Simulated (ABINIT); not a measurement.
# Selenium (P3_121, 3 atoms a cell): a self-consistent loop beyond G0W0, cycle by cycle

Wanted: G0W0 and self-consistent gaps of Selenium (P3_121, 3 atoms a cell), with the cost of the cycles.

Method: PBE and many-body steps on it, plane waves, in ABINIT 10.8.3.

**What was measured.**

- Gap 1.68 eV: quasiparticle gap from dI/dV; STS; 78 K; film (ultrathin trigonal Se film on Te film) (“Selenium / Tellurium Two-Dimensional Structures: from Isovalent Se Dopants in Te to Atomically Thin Se Films”, 2023, arxiv:2307.02723).

- Gap 1.95 ± 0.04 eV: optical gap from Tauc plot, consistent with EQE derivative; UV-vis absorption; film (evaporated film annealed at 200 C for 2 min) (“Ultrathin high band gap solar cells with improved efficiencies from the world’s oldest photovoltaic material”, 2017, pmc:5613033).

## 1. The structure

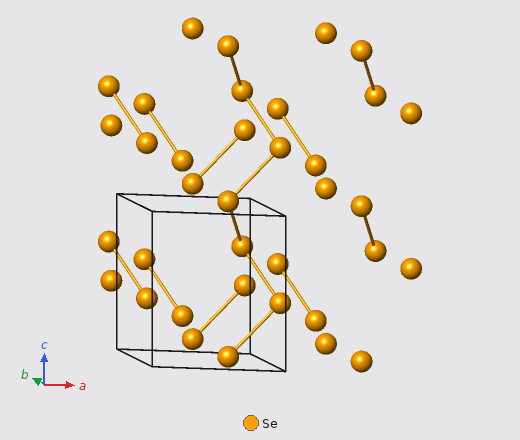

The cell as given, slightly off an axis (selenium orange). 2×2×2 cells are drawn. Bonds to atoms that aren't drawn are left out. Some periodic images of atoms are drawn too.

The cell and positions come from the Crystallography Open Database and are kept as given unless a step says otherwise.

## 2. Empty states on the mesh, 3×3×2 mesh, 147 bands

This step: ABINIT 10.8.3; DFT, PBE, plane waves, norm-conserving pseudopotentials.

The sums over transitions need many empty states on a uniform mesh; this step solves for them.

run.abi

```
acell 3*1.0 Angstrom
rprim 
  4.366199999998 0.000000000000 0.000000000000
  -2.183099999999 3.781240118002 0.000000000000
  0.000000000000 0.000000000000 4.953600000000
ntypat 1
znucl 34
natom 3
typat 1 1 1
xred 
  0.225400000000 0.000000000000 0.333333333333
  0.000000000000 0.225400000000 0.666666666667
  0.774600000000 0.774600000000 0.000000000000
pp_dirpath "pseudos"
pseudos "Se.upf"
ecut 48
ngkpt 3 3 2
nshiftk 1
shiftk 0 0 0
kptopt 1
chksymbreak 0
iscf -2
irdden 1
istwfk *1
nband 147
nbdbuf 12
tolwfr 1e-09
nstep 60
prtvol 0
indata_prefix "in"
outdata_prefix "out"
tmpdata_prefix "tmp"
```

Command:

```bash
$ OMP_NUM_THREADS=1 mpirun -n 6 abinit run.abi > log
```

Numbers of over 12 decimals in the logs are rounded to 6 here.

Log:

```text
.Version 10.8.3 of ABINIT. v10.8.2 released Aug 2026.

 Symmetries : space group P3_1 2 1 (#152); Bravais hP (primitive hexag.)
[... echo of the input left out ...]
== DATASET  1 ==================================================================
-   mpi_nproc: 6, omp_nthreads: 1 (-1 if OMP is not activated)

--- !DatasetInfo
iteration_state: {dtset: 1, }
dimensions: {natom: 3, nkpt: 6, mband: 147, nsppol: 1, nspinor: 1, nspden: 1, mpw: 8799, }
cutoff_energies: {ecut:  48.0, pawecutdg:  -1.0, }
[...]
2.27612    2.30993    2.31680    2.31680    2.32842    2.36851    2.36851    2.38741
   2.38741    2.39285    2.41119    2.41120    2.43857    2.45279    2.45279    2.48386
   2.53380    2.53470    2.54775
 prteigrs : prtvol=0 or 1, do not print more k-points.

== END DATASET(S) ==============================================================
================================================================================

 -outvars: echo values of variables after computation  --------
            nband         147
             nkpt           6
          spgroup         152
 [... the other variables as echoed above ...]

 Calculation completed.
```

The job ended after 42 s (6 MPI ranks of AMD EPYC 7B13 (Zen 3), shared host; peak memory 0.69 GiB; 4.2 min of CPU time).

This step gave:

- gap: 1.261 eV
- k of the valence top: 0.3333, 0.3333, 0.5
- k of the conduction bottom: 0.3333, 0.3333, 0.5
- least direct gap: 1.261 eV
- k points computed: 6
- lowest point of the top converged band, above the valence top: 58.9752 eV

On this mesh the gap is 1.261 eV.

The density comes from a self-consistent run that is not shown.

## 3. Screening, 3×3×2 mesh, 135 bands, screening to 130.6 eV

The RPA dielectric matrix is built and inverted for each q.

This step: RPA screening on PBE, plane waves, norm-conserving pseudopotentials.

Changes to run.abi since step 2:

```diff
@@ -21,10 +21,11 @@
 chksymbreak 0
-iscf -2
-irdden 1
 istwfk *1
-nband 147
-nbdbuf 12
-tolwfr 1e-09
-nstep 60
-prtvol 0
+occopt 1
+irdwfk 1
+optdriver 3
+nband 135
+ecuteps 4.8
+inclvkb 2
+awtr 1
+symchi 1
 indata_prefix "in"
```

Command:

```bash
$ OMP_NUM_THREADS=1 mpirun -n 8 abinit run.abi > log
```

Log:

```text
.Version 10.8.3 of ABINIT. v10.8.2 released Aug 2026.

 Symmetries : space group P3_1 2 1 (#152); Bravais hP (primitive hexag.)
[... echo of the input left out ...]
== DATASET  1 ==================================================================
-   mpi_nproc: 8, omp_nthreads: 1 (-1 if OMP is not activated)

--- !DatasetInfo
iteration_state: {dtset: 1, }
dimensions: {natom: 3, nkpt: 6, mband: 135, nsppol: 1, nspinor: 1, nspden: 1, mpw: 8799, }
cutoff_energies: {ecut:  48.0, pawecutdg:  -1.0, }
electrons: {nelect:   7.20000000E+01, charge:   0.00000000E+00, occopt:   1.00000000E+00, tsmear:   1.00000000E-02, }

 SCREENING: Calculation of the susceptibility and dielectric matrices

 Based on a program developped by R.W. Godby, V. Olevano, G. Onida, and L. Reining.
 Incorporated in ABINIT by V. Olevano, G.-M. Rignanese, and M. Torrent.
.Using double precision arithmetic ; gwpc =  8

[... cell and pseudopotentials left out ...]
--------------------------------------------------------------------------------

 ==== K-mesh for the wavefunctions ====
 Number of points in the irreducible wedge :     6
[... list of points left out ...]
 Together with  6 symmetry operations and time-reversal symmetry
 yields    18 points in the full Brillouin Zone.

 ==== Q-mesh for the screening function ====
 Number of points in the irreducible wedge :     6
[... list of points left out ...]
 Together with  6 symmetry operations and time-reversal symmetry
 yields    18 points in the full Brillouin Zone.

 setmesh: FFT mesh size selected  =    32x   32x   45
          total number of points  =        46080

 vcoul_init : cutoff-mode = AUXILIARY_FUNCTION
 q-points for optical limit:   1
     1)      0.000010    0.000020    0.000030

- screening: taking advantage of time-reversal symmetry
- Maximum band index for partially occupied states nbvw = 36
- Remaining bands to be divided among processors   nbcw = 99
- Number of bands treated by each node ~12

 Number of electrons calculated from density =   72.0000; Expected =   72.0000
 average of density, n =  0.130460
 r_s =    1.2231
 omega_plasma =   34.8413 [eV]

 calculating chi0 at frequencies [eV] :
  1    0.000000E+00    0.000000E+00
  2    0.000000E+00    3.484128E+01

--------------------------------------------------------------------------------
  q-point number  1        q = ( 0.000000, 0.000000, 0.000000) [r.l.u.]
--------------------------------------------------------------------------------
[... chi0 elements left out ...]
 For q-point:  0.000010 0.000020 0.000030
  dielectric constant =  15.7201
  dielectric constant without local fields =  17.8738

  Average fulfillment of the sum rule on Im[epsilon] for q-point    1 :     29.70  [%]
[... wings left out ...]
  q-point number  2        q = ( 0.333333, 0.000000, 0.000000) [r.l.u.]
--------------------------------------------------------------------------------
[... chi0 elements left out ...]
  Average fulfillment of the sum rule on Im[epsilon] for q-point    2 :     32.26  [%]

 [... 4 further q-points ...]
```

Elapsed: 55 s, on 8 MPI ranks; peak memory 2.8 GiB.

Numbers from this step:

```yaml
eps_infinity_with_local_fields_on_this_mesh_along_the_program_s_q_direction: 15.72
the_same_without_local_fields: 17.87
plasma_frequency: 34.84 eV
plane_waves_in_the_screening_matrix: 279
```

Local fields lower ε∞ by 12 %. On a Γ-centred mesh this coarse the value itself is usually too large, while a short band sum pulls it down.

## 4. G0W0

The self-energy is evaluated for the states that the input lists, and the levels follow from it, in one-shot runs by the linearised quasiparticle equation.

This step: G0W0 on PBE, plane waves, norm-conserving pseudopotentials.

Changes to run.abi since step 3:

```diff
@@ -24,8 +24,17 @@
 irdwfk 1
-optdriver 3
+optdriver 4
 nband 135
+gwcalctyp 0
+ecutsigx 48
+symsigma 1
+nkptgw 2
+kptgw 
+  0.3333333333 0.3333333333 0.5000000000
+  0.0000000000 0.0000000000 0.0000000000
+bdgw 
+  35 39
+  34 38
 ecuteps 4.8
-inclvkb 2
-awtr 1
-symchi 1
+irdscr 1
+ppmodel 1
 indata_prefix "in"
```

Log:

```text
.Version 10.8.3 of ABINIT. v10.8.2 released Aug 2026.

 Symmetries : space group P3_1 2 1 (#152); Bravais hP (primitive hexag.)
[... echo of the input left out ...]
== DATASET  1 ==================================================================
-   mpi_nproc: 8, omp_nthreads: 1 (-1 if OMP is not activated)

--- !DatasetInfo
iteration_state: {dtset: 1, }
dimensions: {natom: 3, nkpt: 6, mband: 135, nsppol: 1, nspinor: 1, nspden: 1, mpw: 8799, }
cutoff_energies: {ecut:  48.0, pawecutdg:  -1.0, }
electrons: {nelect:   7.20000000E+01, charge:   0.00000000E+00, occopt:   1.00000000E+00, tsmear:   1.00000000E-02, }

 SIGMA: Calculation of the GW corrections

 Based on a program developped by R.W. Godby, V. Olevano, G. Onida, and L. Reining.
 Incorporated in ABINIT by V. Olevano, G.-M. Rignanese, and M. Torrent.
.Using double precision arithmetic ; gwpc =  8

[... cell and pseudopotentials left out ...]
--------------------------------------------------------------------------------

 ==== K-mesh for the wavefunctions ====
 Number of points in the irreducible wedge :     6
[... list of points left out ...]
 Together with  6 symmetry operations and time-reversal symmetry
 yields    18 points in the full Brillouin Zone.

 ==== Q-mesh for screening function ====
 Number of points in the irreducible wedge :     6
[... list of points left out ...]
 Together with  6 symmetry operations and time-reversal symmetry
 yields    18 points in the full Brillouin Zone.

 vcoul_init : cutoff-mode = AUXILIARY_FUNCTION
 q-points for optical limit:   1
     1)      0.000010    0.000020    0.000030
 setmesh: FFT mesh size selected  =    45x   45x   60
          total number of points  =       121500

 Number of electrons calculated from density =   72.0000; Expected =   72.0000
 average of density, n =  0.130460
 r_s =    1.2231
 omega_plasma =   34.8413 [eV]

 === KS Band Gaps ===
  >>>> For spin  1
   Minimum direct gap =   1.2613 [eV], located at k-point      :   0.3333  0.3333  0.5000
   Fundamental gap    =   1.2613 [eV], Top of valence bands at :   0.3333  0.3333  0.5000
                                       Bottom of conduction at :   0.3333  0.3333  0.5000
 SIGMA fundamental parameters:
 PLASMON POLE MODEL  1
 number of plane-waves for SigmaX                 8795
 number of plane-waves for SigmaC and W            279
 number of plane-waves for wavefunctions          8795
 number of bands                                   135
 number of independent spin polarizations            1
 number of spinorial components                      1
 number of k-points in IBZ                           6
 number of q-points in IBZ                           6
 number of symmetry operations                       6
 number of k-points in BZ                           18
 number of q-points in BZ                           18
 number of frequencies for dSigma/dE                 9
 frequency step for dSigma/dE [eV]                0.25
 number of omega for Sigma on real axis              0
 max omega for Sigma on real axis  [eV]           0.00
 zcut for avoiding poles [eV]                     0.10

 EPSILON^-1 parameters (SCR file):
 dimension of the eps^-1 matrix on file            279
 dimension of the eps^-1 matrix used               279
 number of plane-waves for wavefunctions          8795
 number of bands                                   135
 number of q-points in IBZ                           6
 number of frequencies                               2
 number of real frequencies                          1
 number of imag frequencies                          1

 matrix elements of self-energy operator (all in [eV])

 Perturbative Calculation

--- !SelfEnergy_ee
iteration_state: {dtset: 1, }
kpoint     : [   0.333,    0.333,    0.500, ]
spin       : 1
KS_gap     :    1.261
QP_gap     :    1.914
Delta_QP_KS:    0.653
data: !SigmaeeData |
     Band     E0 <VxcDFT>   SigX SigC(E0)      Z dSigC/dE  Sig(E)    E-E0       E
       35   4.066 -14.648 -16.592   1.762   0.782  -0.279 -14.791  -0.142   3.924
       36   4.066 -14.648 -16.592   1.762   0.782  -0.279 -14.791  -0.142   3.924
       37   5.327 -14.106  -9.981  -3.475   0.787  -0.271 -13.595   0.511   5.838
       38   7.003 -14.217  -9.622  -3.794   0.783  -0.277 -13.589   0.628   7.631
       39   7.003 -14.217  -9.622  -3.794   0.783  -0.277 -13.589   0.628   7.631

--- !SelfEnergy_ee
iteration_state: {dtset: 1, }
kpoint     : [   0.000,    0.000,    0.000, ]
spin       : 1
KS_gap     :    2.305
QP_gap     :    3.114
Delta_QP_KS:    0.809
data: !SigmaeeData |
     Band     E0 <VxcDFT>   SigX SigC(E0)      Z dSigC/dE  Sig(E)    E-E0       E
       34   2.240 -13.220 -16.290   2.622   0.769  -0.300 -13.565  -0.345   1.895
       35   2.240 -13.220 -16.290   2.622   0.769  -0.300 -13.565  -0.345   1.895
       36   3.873 -14.182 -16.767   2.277   0.777  -0.287 -14.421  -0.239   3.633
       37   6.177 -14.122  -9.739  -3.657   0.784  -0.275 -13.553   0.570   6.747
       38   6.177 -14.122  -9.739  -3.657   0.784  -0.275 -13.553   0.570   6.747

== END DATASET(S) ==============================================================
================================================================================

 -outvars: echo values of variables after computation  --------
           etotal      0.0000000000E+00
            nband         135
             nkpt           6
          spgroup         152
 [... the other variables as echoed above ...]

 Calculation completed.
```

Elapsed: 8.8 s, on 8 MPI ranks; peak memory 1.8 GiB.

Numbers from this step:

- G0W0 gap on the points computed: 1.914 eV
- starting gap on the mesh: 1.261 eV
- k of the valence top: 0.3333, 0.3333, 0.5
- k of the conduction bottom: 0.3333, 0.3333, 0.5
- Z at the valence top: 0.782
- Z at the conduction bottom: 0.787
- least direct G0W0 gap on the computed points: 1.914 eV

The gap on the mesh goes from 1.26 eV to 1.91 eV, a correction of +0.65 eV.

## 5. evGW0, cycle 1

This step: evGW0 on PBE, plane waves, norm-conserving pseudopotentials.

Changes to run.abi since step 4:

```diff
@@ -26,12 +26,20 @@
 nband 135
-gwcalctyp 0
+gwcalctyp 10
 ecutsigx 48
 symsigma 1
-nkptgw 2
+nkptgw 6
 kptgw 
+  0.0000000000 0.0000000000 0.0000000000
+  0.3333333333 0.0000000000 0.0000000000
+  0.3333333333 0.3333333333 0.0000000000
+  0.0000000000 0.0000000000 0.5000000000
+  0.3333333333 0.0000000000 0.5000000000
   0.3333333333 0.3333333333 0.5000000000
-  0.0000000000 0.0000000000 0.0000000000
 bdgw 
-  35 39
-  34 38
+  31 40
+  31 40
+  31 40
+  31 40
+  31 40
+  31 40
 ecuteps 4.8
```

Log:

```text
.Version 10.8.3 of ABINIT. v10.8.2 released Aug 2026.

 Symmetries : space group P3_1 2 1 (#152); Bravais hP (primitive hexag.)
[... echo of the input left out ...]
== DATASET  1 ==================================================================
-   mpi_nproc: 8, omp_nthreads: 1 (-1 if OMP is not activated)

--- !DatasetInfo
iteration_state: {dtset: 1, }
dimensions: {natom: 3, nkpt: 6, mband: 135, nsppol: 1, nspinor: 1, nspden: 1, mpw: 8799, }
cutoff_energies: {ecut:  48.0, pawecutdg:  -1.0, }
electrons: {nelect:   7.20000000E+01, charge:   0.00000000E+00, occopt:   1.00000000E+00, tsmear:   1.00000000E-02, }

 SIGMA: Calculation of the GW corrections

 Based on a program developped by R.W. Godby, V. Olevano, G. Onida, and L. Reining.
 Incorporated in ABINIT by V. Olevano, G.-M. Rignanese, and M. Torrent.
.Using double precision arithmetic ; gwpc =  8

[... cell and pseudopotentials left out ...]
--------------------------------------------------------------------------------

 ==== K-mesh for the wavefunctions ====
 Number of points in the irreducible wedge :     6
[... list of points left out ...]
 Together with  6 symmetry operations and time-reversal symmetry
 yields    18 points in the full Brillouin Zone.

 ==== Q-mesh for screening function ====
 Number of points in the irreducible wedge :     6
[... list of points left out ...]
 Together with  6 symmetry operations and time-reversal symmetry
 yields    18 points in the full Brillouin Zone.

 vcoul_init : cutoff-mode = AUXILIARY_FUNCTION
 q-points for optical limit:   1
     1)      0.000010    0.000020    0.000030
 setmesh: FFT mesh size selected  =    45x   45x   60
          total number of points  =       121500

 Number of electrons calculated from density =   72.0000; Expected =   72.0000
[...]
KS_gap     :    2.311
QP_gap     :    2.985
Delta_QP_KS:    0.674
data: !SigmaeeData |
     Band     E_DFT   <VxcDFT>   E(N-1)  <Hhartree>   SigX  SigC[E(N-1)]    Z     dSigC/dE  Sig[E(N)]  DeltaE  E(N)_pert E(N)_diago
[...]
--- !SelfEnergy_ee
iteration_state: {dtset: 1, }
kpoint     : [   0.333,    0.333,    0.500, ]
spin       : 1
KS_gap     :    1.261
QP_gap     :    1.914
Delta_QP_KS:    0.653
data: !SigmaeeData |
     Band     E_DFT   <VxcDFT>   E(N-1)  <Hhartree>   SigX  SigC[E(N-1)]    Z     dSigC/dE  Sig[E(N)]  DeltaE  E(N)_pert E(N)_diago
[...]
39     7.003   -14.217     7.003    21.221    -9.622    -3.794     0.783    -0.277   -13.589     0.628     7.631     7.805
       40    10.957    -9.409    10.957    20.366    -4.851    -4.425     0.800    -0.250    -9.303     0.106    11.063    11.090

 New Fermi energy :        1.806542E-01 Ha ,    4.915850E+00 eV

 === QP Band Gaps ===
  >>>> For spin  1
   Minimum direct gap =   2.0922 [eV], located at k-point      :   0.3333  0.3333  0.5000
   Fundamental gap    =   2.0635 [eV], Top of valence bands at :   0.3333  0.3333  0.5000
                                       Bottom of conduction at :   0.0000  0.0000  0.5000

 writing QP data on file : out_QPS

 Convergence of QP corrections
 >>>>> For spin  1 <<<<<
.  kptgw no:  1; Maximum DeltaE = (****************) for band index:  8
.  kptgw no:  2; Maximum DeltaE = (   0.000********) for band index:  9
.  kptgw no:  3; Maximum DeltaE = (****************) for band index:  9
.  kptgw no:  4; Maximum DeltaE = (   0.540  -0.000) for band index:  9
.  kptgw no:  5; Maximum DeltaE = (   0.632   0.001) for band index:  9
.  kptgw no:  6; Maximum DeltaE = (   0.697  -0.000) for band index:  9

== END DATASET(S) ==============================================================
================================================================================

 -outvars: echo values of variables after computation  --------
           etotal      0.0000000000E+00
            nband         135
             nkpt           6
          spgroup         152
 [... the other variables as echoed above ...]

 Calculation completed.
```

The job ended after 49 s (8 MPI ranks; peak memory 2.9 GiB).

This step gave:

```
quasiparticle gap on the mesh                         : 2.064 eV
gap of the density functional on the mesh             : 1.261 eV
k of the valence top                                  : 0.3333, 0.3333, 0.5
k of the conduction bottom                            : 0, 0, 0.5
Z at the valence top                                  : 0.782
Z at the conduction bottom                            : 0.794
least direct quasiparticle gap on the computed points : 2.092 eV
```

Against G0W0 in ABINIT (3×3×2 mesh, 135 bands, screening to 130.6 eV, Godby-Needs plasmon pole), the gap moves by +0.150 eV. This first cycle still uses the starting levels; it takes the full correction, at all points of the mesh, and its linearised value is 1.914 eV.

## 6. evGW0, cycle 2

The corrected levels of the last cycle go back in.

Changes to run.abi since step 5:

```diff
@@ -47,2 +47,3 @@
 ppmodel 1
+irdqps 1
 indata_prefix "in"
```

Log:

```text
.Version 10.8.3 of ABINIT. v10.8.2 released Aug 2026.

 Symmetries : space group P3_1 2 1 (#152); Bravais hP (primitive hexag.)
[... echo of the input left out ...]
== DATASET  1 ==================================================================
-   mpi_nproc: 8, omp_nthreads: 1 (-1 if OMP is not activated)

--- !DatasetInfo
iteration_state: {dtset: 1, }
dimensions: {natom: 3, nkpt: 6, mband: 135, nsppol: 1, nspinor: 1, nspden: 1, mpw: 8799, }
cutoff_energies: {ecut:  48.0, pawecutdg:  -1.0, }
[...]
.  kptgw no:  4; Maximum DeltaE = (  -0.066  -0.000) for band index:  9
.  kptgw no:  5; Maximum DeltaE = (  -0.086   0.000) for band index:  9
.  kptgw no:  6; Maximum DeltaE = (   0.040   0.022) for band index:  2

== END DATASET(S) ==============================================================
================================================================================

 -outvars: echo values of variables after computation  --------
           etotal      0.0000000000E+00
            nband         135
             nkpt           6
          spgroup         152
 [... the other variables as echoed above ...]

 Calculation completed.
```

The job ended after 49 s (8 MPI ranks; peak memory 2.9 GiB; 6.5 min of CPU time).

This step gave:

```yaml
quasiparticle_gap_on_the_mesh: 1.990 eV
gap_of_the_density_functional_on_the_mesh: 1.261 eV
k_of_the_valence_top: 0.3333, 0.3333, 0.5
k_of_the_conduction_bottom: 0.3333, 0.3333, 0.5
least_direct_quasiparticle_gap_on_the_computed_points: 1.990 eV
```

Against the cycle before, the gap moves by −0.074 eV.

(Continued in part 2 of 3.)

[Paths, hosts, dates, memory and timing lines, banners, echoed tables and standing remarks are left out of the program output.]

[Logs are printed without paths, hosts, clocks, repeated set-up lines and the standing remarks that a program may print on its own settings, such as how far it seeks lower states.]

[Runs of the session that timed out or met a known fault of the program may be left out.]

[Hosts, paths, dates, database ids (printed as entryN), source tags and the programs' standing remarks are cut or masked in the printed files.]

[G0W0 gaps are taken among the corrected bands and points alone; a level outside them can change the order at an edge.]

[Where the unnamed code stands beside ABINIT at settings called matched, ABINIT's density can come from a denser mesh and the files from another edition; pairs whose starting gaps differed by over 0.03 eV were left out, so agreement reads better than it is.]
